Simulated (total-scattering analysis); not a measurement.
# Water: G(r) peak by peak

The sample is water at 270 K, 1200 atoms in a periodic box. The method: classical molecular dynamics, SPC/E water (Berendsen, Grigera and Straatsma, J. Phys. Chem. 91, 6269 (1987)). The density is 1.01 g/cm³. All curves are averages over 12.5 ps.

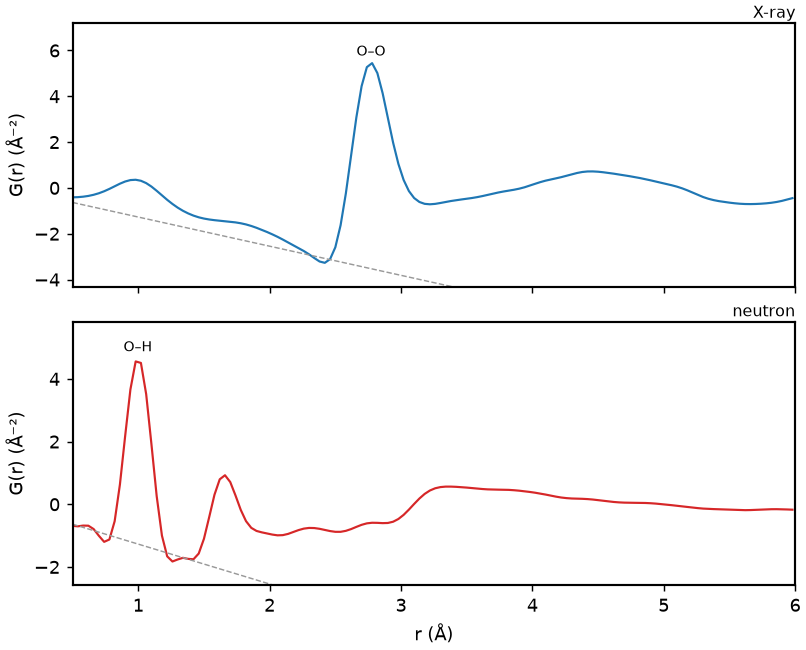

In the X-ray curve the peak at 2.77 Å comes mainly from O–O pairs. In the neutron curve the peak at 1.00 Å comes mainly from O–H pairs. X-rays bring out O–O (64 % of their weight at Q = 0, 9 % for neutrons), neutrons H–H (49 % against 4 %). Hydrogen is taken as deuterium. At small r no two atoms meet, and G(r) follows −4πρ₀r (dashed) with ρ₀ = 0.1012 atoms per Å³. Measured curves are checked by that slope. The curves include the broadening of a measurement up to Q = 25 Å⁻¹ with a Lorch window.

Unless a measurement is named, the values are calculated.

Run time: 5.8 min on 1 thread of Arm Neoverse V1, shared host (LAMMPS, dynamics of 63300 steps in all, H2O, 1200 atoms).
